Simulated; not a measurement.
# Ga3As3H: single-point calculation (part 1 of 2)

System: Ga3As3H (slab, 7 atoms in the cell).
Method: DFT, PBEsol, plane waves, PAW, spin-polarised.

The structure derives from an entry of the Crystallography Open Database. Figures and captions count atoms from 1; the log counts them from 0 in places.

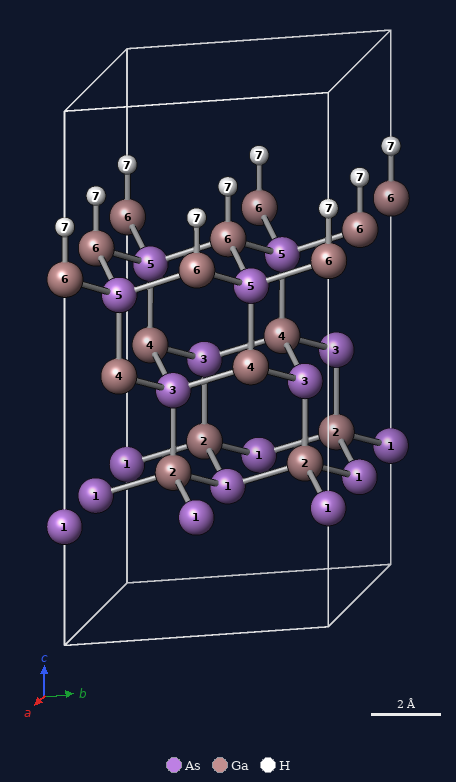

*The structure as given in the input (ball-and-stick view of the 2 × 2 repeat of the cell, with the vacuum cut short, seen slightly off an axis; atoms are numbered from 1 in the order of the input).*

**Input file**
```yaml
crystal:
  lattice:
    - [4.0010046534, 0.0, 0.0]
    - [-2.0005023267, 3.4649716705, 0.0]
    - [0.0, 0.0, 26.3503148946]
  atoms:
    - { symbol: As, position: [0.0, 0.0, 0.3225767903] }
    - { symbol: Ga, position: [0.3333333333, 0.6666666667, 0.3535707901] }
    - { symbol: As, position: [0.3333333333, 0.6666666667, 0.4465527895] }
    - { symbol: Ga, position: [0.6666627414, 0.3333254828, 0.4779437949] }
    - { symbol: As, position: [0.6683677689, 0.3367355379, 0.569888238] }
    - { symbol: Ga, position: [0.0023118438, 0.0046236876, 0.6029529735] }
    - { symbol: H, position: [0.0012802656, 0.0025605313, 0.6621354697], spin: 1.0 }
basis:
  ecutwfc: 420
kpoints:
  mp_grid: { grid: [3, 3, 1] }
hamiltonian:
  xc: pbesol
scf:
  occupations: { method: tetrahedron }
output:
  forces: true
  eigenvalues: true
magnetization:
  spin_polarized: true
efield:
  axis: 3
  dipole_correction: true
  ramp_width: 0.04
```

Machine: 2 threads of Arm Neoverse V1, 24 GiB of memory available, shared host.

Run as:
```bash
dft run input.yaml --threads 2 --pin off --max-ram 5120MiB --backend cpu --events-out ev --progress --plain --runs-dir out
```

**Log**
```
Warning: output.forces, output.stress, relax.cell or npt_langevin: where a Kohn–Sham band that disperses or a degenerate level is filled in part under the method tetrahedron, the forces or the stress that this run publishes need not agree with its energy (scf.occupations.method in the input reference, under Limitations); prefer a smearing scheme for the forces or the stress
band count auto-derived: 57 (N_el = 85.0; filled up to band 43; 52 by the electrons, moments and atoms)
Engine: dft, aarch64-unknown-linux-gnu
Pseudopotentials: kind: paw
Pseudopotential: As, paw, valence charge 15, recommended cutoff 420 eV (normal), As.paw
Pseudopotential: Ga, paw, valence charge 13, recommended cutoff 420 eV (normal), Ga.paw
Pseudopotential: H, paw, valence charge 1, recommended cutoff 420 eV (normal), H.paw
Functional definition: PBEsol
  exchange = pbesol_x
  correlation = pbesol_c
Crystal: 7 atoms, lattice volume = 365.304 Å³
Basis set: ecut = 420 eV, 7193 PW (Γ), exchange–correlation on 54×54×360 points (8 copies of the dense FFT grid, shifted against one another)
Bands: 57, of which v1, the nominal top of the filled ones, is band 43 counted from 1 (42 counted from 0)
Symmetry: 2 space group operations
k-points: 4 of 9 (time reversal used)
Non-local potential: As, projectors of the file, l = 0: 2, l = 1: 2, l = 2: 3, l = 3: 1
Non-local potential: Ga, projectors of the file, l = 0: 2, l = 1: 2, l = 2: 3, l = 3: 1
Non-local potential: H, projectors of the file, l = 0: 2, l = 1: 1
PAW form: soft (Blöchl's): semilocal exchange-correlation on the pseudo side does not see the compensation charge
PAW frozen core: As, regenerated for the run's functional, and the local potential with it (the file was generated under x = pbe(κ = 0.804, μ = 0.2195149727645171), c = pbe(β = 0.06672455060314922))
PAW frozen core: Ga, regenerated for the run's functional, and the local potential with it (the file was generated under x = pbe(κ = 0.804, μ = 0.2195149727645171), c = pbe(β = 0.06672455060314922))
PAW one-centre angular grid: As, 590 points (default); XC on 64 Gauss nodes
PAW one-centre angular grid: Ga, 590 points (default); XC on 64 Gauss nodes
PAW one-centre angular grid: H, 110 points (default); XC on 64 Gauss nodes
Initial density: superposition of atomic densities (neutral atoms: chi_scale 0, normalization atom)
Starting moments: Σ|m| = 1 μB on 1 of 7 sites
Initial wavefunctions: pseudopotential atomic-orbital guess
Functional: x = pbesol(κ = 0.804, μ = 0.12345679012345678), c = pbesol(β = 0.046)
iter 1 solved again at ethr=2.74e-3 eV; its pass at ethr=3.10e-3 eV (dr2=2.33e0 eV) is discarded
```

Time and hardware: the run behind this (7 atoms in its input) took 16 s of wall time on 2 threads of Arm Neoverse V1. The machine was shared with other jobs. The program was a development build.
